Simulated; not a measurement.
# Charge state −1 of Lu_Sr in SrO (Fm-3m)

Aim: the structure, spin and electronic states of Lu_Sr in SrO (Fm-3m) with charge −1. The model is a cell of 54 host atoms with 1 Sr taken out and 1 Lu put in.

Calculated with an electronic-structure code; plane-wave PAW DFT, r2SCAN; relaxation and single points of a defect supercell at fixed charge in a uniform background.

## Step 1: The structure

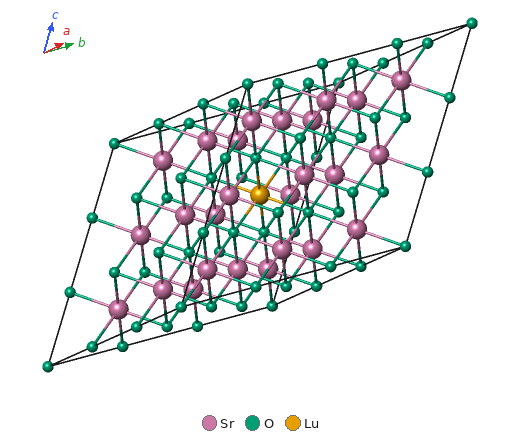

The cell as given, from a free direction (strontium pink, oxygen teal, lutetium orange). Bonds to atoms that aren't drawn are left out. Some periodic images of atoms are drawn too.

The cell holds 54 atoms: 26 Sr, 27 O and 1 Lu. Cell: a = 10.947 Å, b = 10.947 Å, c = 10.947 Å, α = 60.0°, β = 60.0°, γ = 60.0°. It derives from SrO (space group Fm-3m). Nearest the centre at fractional (0.500, 0.500, 0.500): Lu27 at 0.00 Å, O30 at 2.58 Å, O36 at 2.58 Å, O52 at 2.58 Å, O48 at 2.58 Å, O46 at 2.58 Å, O34 at 2.58 Å, Sr11 at 3.65 Å. The cell carries charge −1.

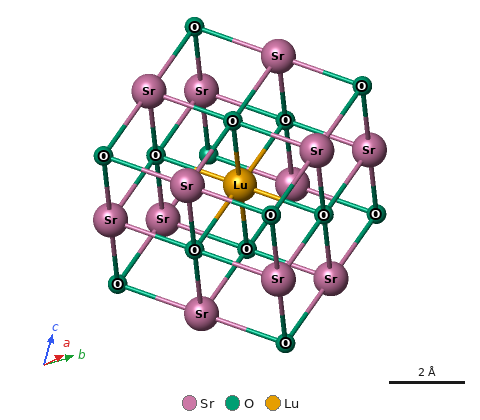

The atoms within 5 Å of the centre.

Structure file:

```xyz
54
Lattice="0.0000 7.7404 7.7404 7.7404 0.0000 7.7404 7.7404 7.7404 0.0000" Properties=species:S:1:pos:R:3 pbc="T T T"
Sr    2.5801    2.5801    2.5801
O     0.0000    0.0000    0.0000
Sr    5.1603    5.1603    2.5801
O     2.5801    2.5801    0.0000
Sr    7.7404    7.7404    2.5801
O     5.1603    5.1603    0.0000
Sr    5.1603    2.5801    5.1603
O     2.5801    0.0000    2.5801
Sr    7.7404    5.1603    5.1603
O     5.1603    2.5801    2.5801
Sr   10.3205    7.7404    5.1603
O     7.7404    5.1603    2.5801
Sr    7.7404    2.5801    7.7404
O     5.1603    0.0000    5.1603
Sr   10.3205    5.1603    7.7404
O     7.7404    2.5801    5.1603
Sr   12.9007    7.7404    7.7404
O    10.3205    5.1603    5.1603
Sr    2.5801    5.1603    5.1603
O     0.0000    2.5801    2.5801
Sr    5.1603    7.7404    5.1603
O     2.5801    5.1603    2.5801
Sr    7.7404   10.3205    5.1603
O     5.1603    7.7404    2.5801
Sr    5.1603    5.1603    7.7404
O     2.5801    2.5801    5.1603
Lu    7.7404    7.7404    7.7404
O     5.1603    5.1603    5.1603
Sr   10.3205   10.3205    7.7404
O     7.7404    7.7404    5.1603
Sr    7.7404    5.1603   10.3205
O     5.1603    2.5801    7.7404
Sr   10.3205    7.7404   10.3205
O     7.7404    5.1603    7.7404
Sr   12.9007   10.3205   10.3205
O    10.3205    7.7404    7.7404
Sr    2.5801    7.7404    7.7404
O     0.0000    5.1603    5.1603
Sr    5.1603   10.3205    7.7404
O     2.5801    7.7404    5.1603
Sr    7.7404   12.9007    7.7404
O     5.1603   10.3205    5.1603
Sr    5.1603    7.7404   10.3205
O     2.5801    5.1603    7.7404
Sr    7.7404   10.3205   10.3205
O     5.1603    7.7404    7.7404
Sr   10.3205   12.9007   10.3205
O     7.7404   10.3205    7.7404
Sr    7.7404    7.7404   12.9007
O     5.1603    5.1603   10.3205
Sr   10.3205   10.3205   12.9007
O     7.7404    7.7404   10.3205
Sr   12.9007   12.9007   12.9007
O    10.3205   10.3205   10.3205
```

Known beforehand: the electronic dielectric constant, 3.86, and the static one, 21.43, computed on the host (DFPT, PBEsol, on the r2SCAN cell), and a cell off the functional's own equilibrium shifts the ionic part.

The cell's shortest repeat is 10.9 Å.

## Step 2: Geometry, r2SCAN

Each atom starts 0.05 Å or so off its site in a random direction: a symmetric start keeps its symmetry, and would miss off-centre moves and Jahn–Teller distortions. Forces are taken at one point at (¼, ¼, ¼). The cell holds 1 electron more than the neutral one, with a uniform background that keeps it neutral on the whole.

qm1.relax/input.yaml reads:

```yaml
crystal:
  lattice:
    - [0.0, 2.58013597, 2.58013597]
    - [2.58013597, 0.0, 2.58013597]
    - [2.58013597, 2.58013597, 0.0]
  atoms:
    - { symbol: Sr, position: [0.5, 0.5, 0.5] }
    - { symbol: O, position: [0.0, 0.0, 0.0] }
  supercell: [3, 3, 3]
  defects: [{ substitution: { at: 26, symbol: Lu } }]
total_charge: -1
basis:
  ecutwfc: 500
  xc_grid: 2
hamiltonian:
  xc: r2scan
  pseudopotentials: { kind: paw, paw: { folder: soft_1 } }
kpoints:
  mp_grid: { grid: [1, 1, 1], shift: [0.25, 0.25, 0.25] }
scf:
  occupations: { method: fixed }
  max_iter: 100
output:
  forces: true
  charged_corrections: { epsilon: 3.86, static_epsilon: 21.43 }
relax:
  f_tol: 0.02
  max_steps: 80
  random_displacement: { amplitude: 0.05, seed: 5871 }
checkpoint:
  write: "../qm1.relax.run"
  compress: false
  write_wavefunctions: true
  write_every: 100000
```

On the command line:

```bash
$ dft run input.yaml --threads 4 --pin off --max-ram 15073MiB --backend cpu --events-out ev --progress --plain --runs-dir out
```

Numbers of over 12 decimals in the logs are rounded to 6 here.

The program printed:

```text
[... repeated set-up lines and file paths are left out, and long positions are rounded to six places ...]
Engine: dft, aarch64-unknown-linux-gnu
Pseudopotentials: kind: paw
Pseudopotential: Sr, paw, valence charge 10, recommended cutoff 500 eV (meta_gga), soft_1/Sr.paw
Pseudopotential: O, paw, valence charge 6, recommended cutoff 500 eV (meta_gga), soft_1/O.paw
Pseudopotential: Lu, paw, valence charge 25, recommended cutoff 500 eV (meta_gga), soft_1/Lu.paw
Functional definition: r2SCAN
  parameter k0 = 0.174
  parameter k1 = 0.065
  parameter a1 = 4.9479
  exchange = r2scan_x(k0 = k0, k1 = k1, a1 = a1)
  correlation = r2scan_c
Crystal: 54 atoms, lattice volume = 927.516 Å³
Basis set: ecut = 500 eV, 23505 PW (Γ), exchange–correlation on 160×160×160 points (8 copies of the dense FFT grid, shifted against one another)
Bands: 278, of which v1, the nominal top of the filled ones, is band 224 counted from 1 (223 counted from 0)
Symmetry: 1 space group operations
k-points: 1
Non-local potential: Sr, projectors of the file, l = 0: 3, l = 1: 2, l = 2: 2
Non-local potential: O, projectors of the file, l = 0: 2, l = 1: 2, l = 2: 1
Non-local potential: Lu, projectors of the file, l = 0: 3, l = 1: 2, l = 2: 2, l = 3: 3
PAW form: soft (Blöchl's): semilocal exchange-correlation on the pseudo side does not see the compensation charge
PAW frozen core: Sr, regenerated for the run's functional (the file was generated under x = pbe(κ = 0.804, μ = 0.219515), c = pbe(β = 0.066725))
PAW frozen core: O, regenerated for the run's functional (the file was generated under x = pbe(κ = 0.804, μ = 0.219515), c = pbe(β = 0.066725))
PAW frozen core: Lu, regenerated for the run's functional (the file was generated under x = pbe(κ = 0.804, μ = 0.219515), c = pbe(β = 0.066725))
PAW one-centre angular grid: Sr, 302 points (default); XC on 160 Gauss nodes
PAW one-centre angular grid: O, 302 points (default); XC on 160 Gauss nodes
PAW one-centre angular grid: Lu, 974 points (default); XC on 160 Gauss nodes
Initial density: superposition of atomic densities (chi_scale 0.1, normalization cell, long waves kept (reshape's long-wave potential 0.10 eV rms))
Initial wavefunctions: pseudopotential atomic-orbital guess
Functional: x = r2scan, c = r2scan; τ floored in thin density (d = 2e-4 eV/Å³)
SCF iter   1: F=—  HF=-122608.551139 eV  |F-HF|=—  |Δ(HF+E_count)|=         —  Δρ=8.23e-2  dr2=4.93e1  dr2_τ=2.01e0  ethr=3.10e-3  ⟨swp⟩=7.0  Hψ=985  notcnv=0  defer=50
preconditioner: auto → Resta (q_TF=auto, 2.417 Å⁻¹)  ε∞=3.4  [insulator: Δε(μ)=0.040 eV  Ē_g=15.426 eV  n_scr=228 (ndim 8)  ℏωp=24.0 eV  f_vac=0.000  ε∞_Penn≈3.4]
SCF iter   2: F=—  HF=-122605.818966 eV  |F-HF|=—  |Δ(HF+E_count)|=    2.73e0  Δρ=3.15e-2  dr2=1.12e1  dr2_τ=1.79e0  ethr=3.10e-3  ⟨swp⟩=3.0  Hψ=588  notcnv=0  defer=52
SCF iter   3: F=—  HF=-122605.120036 eV  |F-HF|=—  |Δ(HF+E_count)|=   6.99e-1  Δρ=1.62e-2  dr2=2.79e0  dr2_τ=1.04e-1  ethr=2.50e-3  ⟨swp⟩=2.0  Hψ=392  notcnv=0  defer=51
SCF iter   4: F=—  HF=-122606.423570 eV  |F-HF|=—  |Δ(HF+E_count)|=    1.30e0  Δρ=8.91e-3  dr2=7.39e-1  dr2_τ=7.17e-2  ethr=6.22e-4  ⟨swp⟩=3.0  Hψ=529  notcnv=0  defer=52
SCF iter   5: F=—  HF=-122606.012751 eV  |F-HF|=—  |Δ(HF+E_count)|=   4.11e-1  Δρ=2.55e-3  dr2=4.21e-2  dr2_τ=4.15e-3  ethr=1.65e-4  ⟨swp⟩=5.0  Hψ=709  notcnv=0  defer=52
SCF iter   6: F=—  HF=-122606.022791 eV  |F-HF|=—  |Δ(HF+E_count)|=   1.00e-2  Δρ=9.81e-4  dr2=8.90e-3  dr2_τ=9.85e-4  ethr=9.39e-6  ⟨swp⟩=5.0  Hψ=621  notcnv=0  defer=52
SCF iter   7: F=—  HF=-122606.025268 eV  |F-HF|=—  |Δ(HF+E_count)|=   2.48e-3  Δρ=3.86e-4  dr2=1.16e-3  dr2_τ=1.60e-4  ethr=1.99e-6  ⟨swp⟩=3.0  Hψ=457  notcnv=0  defer=52
SCF iter   8: F=—  HF=-122606.025503 eV  |F-HF|=—  |Δ(HF+E_count)|=   2.36e-4  Δρ=1.29e-4  dr2=1.07e-4  dr2_τ=1.56e-5  ethr=2.60e-7  ⟨swp⟩=4.0  Hψ=456  notcnv=0  defer=52
SCF iter   9: F=—  HF=-122606.025556 eV  |F-HF|=—  |Δ(HF+E_count)|=   5.30e-5  Δρ=5.74e-5  dr2=2.77e-5  dr2_τ=3.47e-6  ethr=2.39e-8  ⟨swp⟩=3.0  Hψ=453  notcnv=0  defer=52
SCF iter  10: F=-122606.025555 eV  HF=-122606.025556 eV  |F-HF|=1.14e-6  |Δ(HF+E_count)|=   5.93e-7  Δρ=1.58e-5  dr2=2.77e-6  dr2_τ=2.18e-7  ethr=2.23e-9  ⟨swp⟩=9.0  Hψ=1047  notcnv=0
SCF 1 converged in 10 iterations: F = -122606.025555 eV  dr2 = 2.77e-6
  greatest PAW one-centre occupation: 0.997 electrons in one spin orbital (limit 2), on the Lu atom at site 26 (counted from 0), in its partial waves of l = 0
relax step   1: F+E_penalty+E_count = -122606.02555475 eV  Δ(F+E_penalty+E_count) = +0.000e0 eV  max|allowed force component| = 1.403e0 eV/Å  Δτ_max = 0.0000 Å  (10 SCF iters, dr2 threshold 1.00e-5 eV, accepted)
[... the SCF cycles and remarks between the steps are left out from here to the last step ...]
relax step   2: F+E_penalty+E_count = -122607.34522646 eV  Δ(F+E_penalty+E_count) = -1.320e0 eV  max|allowed force component| = 8.127e-1 eV/Å  Δτ_max = 0.1950 Å  (8 SCF iters, dr2 threshold 1.00e-4 eV, accepted)
relax step   3: F+E_penalty+E_count = -122607.50410435 eV  Δ(F+E_penalty+E_count) = -1.589e-1 eV  max|allowed force component| = 1.099e0 eV/Å  Δτ_max = 0.1904 Å  (7 SCF iters, dr2 threshold 4.13e-5 eV, accepted)
relax step   4: F+E_penalty+E_count = -122607.73566440 eV  Δ(F+E_penalty+E_count) = -2.316e-1 eV  max|allowed force component| = 4.943e-2 eV/Å  Δτ_max = 0.1139 Å  (6 SCF iters, dr2 threshold 1.00e-4 eV, accepted)
relax step   5: F+E_penalty+E_count = -122607.73567184 eV  Δ(F+E_penalty+E_count) = -7.438e-6 eV  max|allowed force component| = 4.904e-2 eV/Å  Δτ_max = 0.0000 Å  (5 SCF iters, accepted)
relax step   6: F+E_penalty+E_count = -122607.72625285 eV  Δ(F+E_penalty+E_count) = +9.419e-3 eV  max|allowed force component| = 1.414e-1 eV/Å  Δτ_max = 0.0319 Å  (9 SCF iters, rejected (line search))
relax step   7: F+E_penalty+E_count = -122607.74040801 eV  Δ(F+E_penalty+E_count) = -4.736e-3 eV  max|allowed force component| = 2.401e-2 eV/Å  Δτ_max = 0.0129 Å  (8 SCF iters, accepted)
relax step   8: F+E_penalty+E_count = -122607.74114193 eV  Δ(F+E_penalty+E_count) = -7.339e-4 eV  max|allowed force component| = 7.466e-2 eV/Å  Δτ_max = 0.0169 Å  (8 SCF iters, accepted)
relax step   9: F+E_penalty+E_count = -122607.74461690 eV  Δ(F+E_penalty+E_count) = -3.475e-3 eV  max|allowed force component| = 3.296e-2 eV/Å  Δτ_max = 0.0081 Å  (5 SCF iters, dr2 threshold 1.34e-6 eV, accepted)
relax step  10: F+E_penalty+E_count = -122607.74540634 eV  Δ(F+E_penalty+E_count) = -7.894e-4 eV  max|allowed force component| = 5.214e-2 eV/Å  Δτ_max = 0.0153 Å  (8 SCF iters, accepted)
relax step  11: F+E_penalty+E_count = -122607.74609077 eV  Δ(F+E_penalty+E_count) = -6.844e-4 eV  max|allowed force component| = 3.627e-2 eV/Å  Δτ_max = 0.0106 Å  (6 SCF iters, dr2 threshold 5.30e-7 eV, accepted)
relax step  12: F+E_penalty+E_count = -122607.74685852 eV  Δ(F+E_penalty+E_count) = -7.678e-4 eV  max|allowed force component| = 4.045e-2 eV/Å  Δτ_max = 0.0140 Å  (6 SCF iters, dr2 threshold 6.37e-7 eV, accepted)
relax step  13: F+E_penalty+E_count = -122607.74855600 eV  Δ(F+E_penalty+E_count) = -1.697e-3 eV  max|allowed force component| = 7.840e-3 eV/Å  Δτ_max = 0.0067 Å  (5 SCF iters, dr2 threshold 7.92e-7 eV, accepted)
iter 1 solved again at ethr=1.42e-10 eV; its pass at ethr=3.10e-3 eV (dr2=6.37e-7 eV) is discarded
SCF iter   1: F=—  HF=-122607.748556 eV  |F-HF|=—  |Δ(HF+E_count)|=         —  Δρ=7.73e-6  dr2=6.36e-7  dr2_τ=1.23e-7  ethr=1.42e-10  ⟨swp⟩=1.0  Hψ=685  notcnv=0  defer=51
SCF iter   2: F=—  HF=-122607.748556 eV  |F-HF|=—  |Δ(HF+E_count)|=   7.75e-8  Δρ=4.70e-6  dr2=2.58e-7  dr2_τ=9.60e-9  ethr=1.42e-10  ⟨swp⟩=2.0  Hψ=457  notcnv=0  defer=51
SCF iter   3: F=—  HF=-122607.748556 eV  |F-HF|=—  |Δ(HF+E_count)|=   8.82e-8  Δρ=3.08e-6  dr2=8.68e-8  dr2_τ=7.60e-9  ethr=2.23e-11  ⟨swp⟩=3.0  Hψ=1051  notcnv=0
SCF iter   4: F=-122607.748556 eV  HF=-122607.748556 eV  |F-HF|=5.81e-9  |Δ(HF+E_count)|=   3.25e-8  Δρ=8.64e-7  dr2=5.96e-9  dr2_τ=6.56e-10  ethr=1.94e-11  ⟨swp⟩=5.0  Hψ=907  notcnv=0
SCF 14 converged in 4 iterations: F = -122607.748556 eV  dr2 = 5.96e-9
relax step  14: F+E_penalty+E_count = -122607.74855615 eV  Δ(F+E_penalty+E_count) = -1.478e-7 eV  max|allowed force component| = 8.005e-3 eV/Å  Δτ_max = 0.0000 Å  (4 SCF iters, accepted)
NSCF: frozen V_eff on 1 k-points
the band table was solved once a step of the walk had ended and its energy, with any forces and stress, was formed, with the checks that follow a solve (1464 applications of the Hamiltonian). They found nothing against the state; [...]
iter 1 solved again at ethr=1.36e-12 eV; its pass at ethr=3.10e-3 eV (dr2=6.08e-9 eV) is discarded
SCF iter   1: F=—  HF=-122607.748556 eV  |F-HF|=—  |Δ(HF+E_count)|=         —  Δρ=8.65e-7  dr2=5.95e-9  dr2_τ=6.57e-10  ethr=1.36e-12  ⟨swp⟩=2.0  Hψ=982  notcnv=0
SCF iter   2: F=-122607.748556 eV  HF=-122607.748556 eV  |F-HF|=1.57e-9  |Δ(HF+E_count)|=  8.73e-10  Δρ=3.96e-7  dr2=1.37e-9  dr2_τ=1.74e-10  ethr=1.33e-12  ⟨swp⟩=4.0  Hψ=808  notcnv=0
SCF 15 converged in 2 iterations: F = -122607.748556 eV  dr2 = 1.37e-9
NSCF: frozen V_eff on 1 k-points
the band table was solved once a step of the walk had ended and its energy, with any forces and stress, was formed, with the checks that follow a solve (982 applications of the Hamiltonian). They found nothing against the state; [...]
SCF converged after 2 iterations
Free energy (F): -122607.748556 eV
Harris-Foulkes:  -122607.748556 eV  (|F-HF|=1.57e-9)
Internal energy: -122607.748556 eV  (E = F + TS)
E sigma→0 (E₀):  -122607.748556 eV
Fermi energy:    11.790611 eV
--- Per-component energies (eV) ---
  E_band       = -1890.237844
  E_kinetic    = 11146.543560
  E_local      = -32630.576027  (includes V_loc(G=0)·N_el)
  E_nonlocal   = 8110.739302
  E_hartree    = 10331.753108
  E_xc         = -6475.267900
  E_vxc        = -7571.179791  (∫ρ·V_xc dr)
  E_paw        = -82374.301858  (= ΣΔE_a)
  E_vpaw       = -2043.528176  (= ΣTr[D̂ρ^β])
  E_aug_tail   = 0.007318  (compensation charges beyond the density's cutoff)
  E_vtau       = 434.248266  (kinetic-family band-sum trace: ∫τ·v_τ [+ j·A + Jᵃ·Aᵃ] dr)
  E_ewald      = -30712.659812
  E_core_change = -3.986247  (= ΣΔE_core)
  E_smearing   = -0.000000  (= −TS)
  E_closure    = 0.000000  (closes the sum)
  E_deformation_potential = -18.635806  (in the stress; not in F)
  Σ components = -122607.748556   (vs F -122607.748556, Δ=0.00e0)
--- Forces (eV/Å), atoms counted from 1 ---
  atom   1  Sr    -0.00118218     0.00630658    -0.00202174
  atom   2  O     -0.00171928    -0.00090684     0.00127595
  [... 6 atoms left out ...]
  atom   9  Sr     0.00047018     0.00069403     0.00032246
  [... 1 atom left out ...]
  atom  11  Sr     0.00110887     0.00008941     0.00526417
  [... 3 atoms left out ...]
  atom  15  Sr    -0.00237622    -0.00180024    -0.00269346
  [... 11 atoms left out ...]
  atom  27  Lu     0.00000309    -0.00104127     0.00533113
  [... 2 atoms left out ...]
  atom  30  O     -0.00164992     0.00125936    -0.00185436
  [... 3 atoms left out ...]
  atom  34  O     -0.00139944    -0.00011618     0.00171748
  [... 1 atom left out ...]
  atom  36  O      0.00172775    -0.00022343     0.00202162
  [... 9 atoms left out ...]
  atom  46  O      0.00166767     0.00317167    -0.00380587
  [... 1 atom left out ...]
  atom  48  O     -0.00335808     0.00064980    -0.00170232
  [... 3 atoms left out ...]
  atom  52  O      0.00482924    -0.00263141    -0.00418216
  [... 2 atoms left out ...]
  max |Σ_I F_I| component: 3.02e-4 eV/Å
--- Charged-cell corrections in eV (Makov–Payne, q = -1.000 e, ε = 21.430) ---
  F (periodic)     = -122607.748556  (uncorrected; the corrections below are reported, never added to it)
  E_corr1          = +0.099502  (monopole, q²α_M/2εL)
  F Makov-Payne    = -122607.649054  (F + E_corr1; no measured alignment; for a localised charge, not one spread in a band: unchecked)
  no potential alignment in this run, which stands beside a crystal: run the host's input off dft write-host-input, and read the two finished runs by dft place-levels (neither reads a slab, a wire or a sheet, whose cell leaves a vacuum)
--- Band table (eV) ---
  k-point 0: bands = ["-47.1080", "-25.8515", "-25.8032", "-25.8006", [... 270 left out ...] "15.5173", "15.5280", "15.5863", "15.9426"]
--- Relaxed structure (14 steps of the walk, 13 accepted, 0 SCFs on fresh bases) ---
  F+E_penalty+E_count = -122607.74855615 eV   max|allowed force component| = 8.005e-3 eV/Å
  atoms:
    - { symbol: Sr, position: [0.166680, 0.167381, 0.166539] }
    - { symbol: O, position: [-0.000171, 0.000425, -0.000161] }
    [... 6 atoms left out ...]
    - { symbol: Sr, position: [0.167089, 0.499637, 0.501542] }
    [... 1 atom left out ...]
    - { symbol: Sr, position: [0.167631, 0.500395, 0.831983] }
    [... 3 atoms left out ...]
    - { symbol: Sr, position: [0.167751, 0.832667, 0.499694] }
    [... 11 atoms left out ...]
    - { symbol: Lu, position: [0.499825, 0.500446, 0.499755] }
    [... 2 atoms left out ...]
    - { symbol: O, position: [0.350319, 0.349316, 0.649854] }
    [... 3 atoms left out ...]
    - { symbol: O, position: [0.348589, 0.650574, 0.350242] }
    [... 1 atom left out ...]
    - { symbol: O, position: [0.349702, 0.651653, 0.649283] }
    [... 9 atoms left out ...]
    - { symbol: O, position: [0.650076, 0.350960, 0.348328] }
    [... 1 atom left out ...]
    - { symbol: O, position: [0.649324, 0.350405, 0.650962] }
    [... 3 atoms left out ...]
    - { symbol: O, position: [0.651309, 0.649995, 0.349471] }
    [... 2 atoms left out ...]
```

Run time: 4.1 min. Hardware: 4 threads of Arm Neoverse V2, shared host; peak memory 2.3 GiB; 16 min of CPU time.

The steps of the relaxation:

```csv
step,energy less that of the first step (eV),largest force component (eV/Å)
1,0.0000,1.4034
2,-1.3197,0.8127
3,-1.4785,1.0990
4,-1.7101,0.0494
5,-1.7101,0.0490
6,-1.7007,0.1414
7,-1.7149,0.0240
8,-1.7156,0.0747
9,-1.7191,0.0330
10,-1.7199,0.0521
11,-1.7205,0.0363
12,-1.7213,0.0404
13,-1.7230,0.0078
14,-1.7230,0.0080
```

Relaxation step 6 was tried and not accepted.

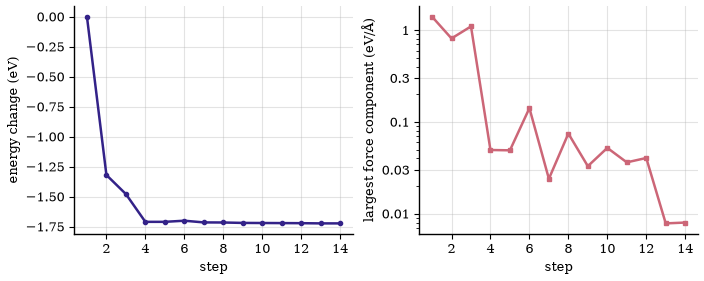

Energy and largest force along the relaxation.

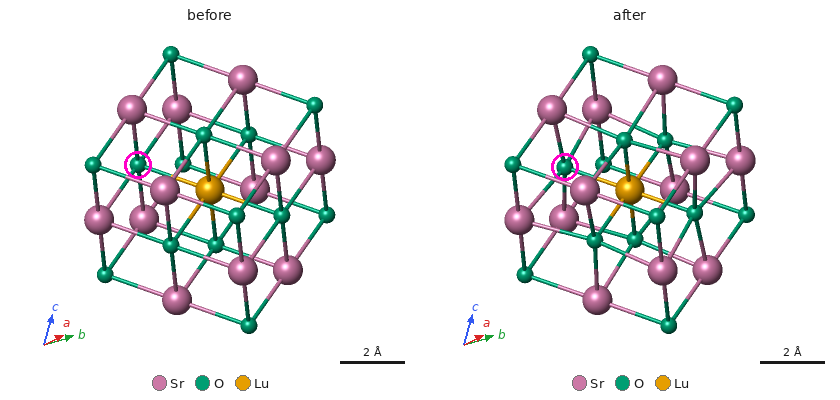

Before and after: the atoms that start within 5 Å of the centre. O30, which moves most, is ringed if it is among them.

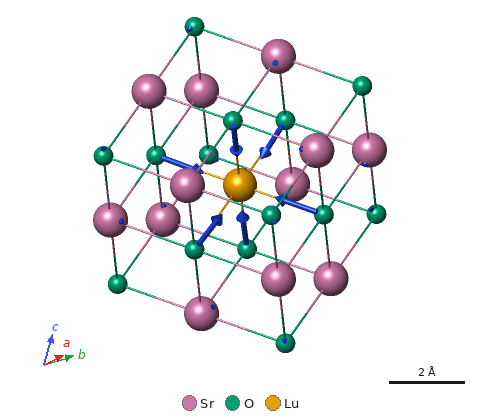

Displacements in the relaxation from the typed sites near the centre, exaggerated, the mean shift taken out; the longest in the cell stands for 0.25 Å.

The atoms that moved most (Å, from the sites as typed, ahead of the random displacement, the mean shift of all atoms taken out):

```csv
atom,dx,dy,dz,length
O30,-0.008,0.004,0.253,0.253
O48,0.009,-0.253,-0.004,0.253
O36,-0.252,-0.005,0.008,0.253
O34,0.005,0.252,-0.009,0.252
O46,0.251,-0.009,0.006,0.251
O52,-0.006,0.009,-0.250,0.251
O6,-0.004,0.021,-0.008,0.022
O14,0.020,-0.008,-0.003,0.022
```

The largest force component ends at 0.0080 eV/Å, within the tolerance of 0.02 eV/Å. The energy fell by 1.72 eV, counted from the randomly displaced start.

Neighbours of Lu27 at the end:

```csv
atom,distance (Å)
O30,2.327
O48,2.328
O36,2.328
O34,2.328
O46,2.329
O52,2.330
Sr23,3.636
Sr15,3.636
Sr31,3.636
Sr11,3.637
Sr39,3.637
Sr45,3.637
Sr43,3.637
Sr9,3.637
Sr21,3.637
Sr25,3.637
```

(Part 1 of 2 ends here.)

[Logs are printed without paths, hosts, clocks, repeated set-up lines and the standing remarks that a program may print on its own settings, such as how far it seeks lower states.]

[Hosts, paths, dates, database ids (printed as entryN), source tags and the programs' standing remarks are cut or masked in the printed files.]

[A defect's name tells the site on which it was built; relaxed atoms can leave that site.]

[For some hosts the program warned that the k-mesh of the response run may be too coarse for force constants and the static dielectric constant; such warnings are not shown here.]
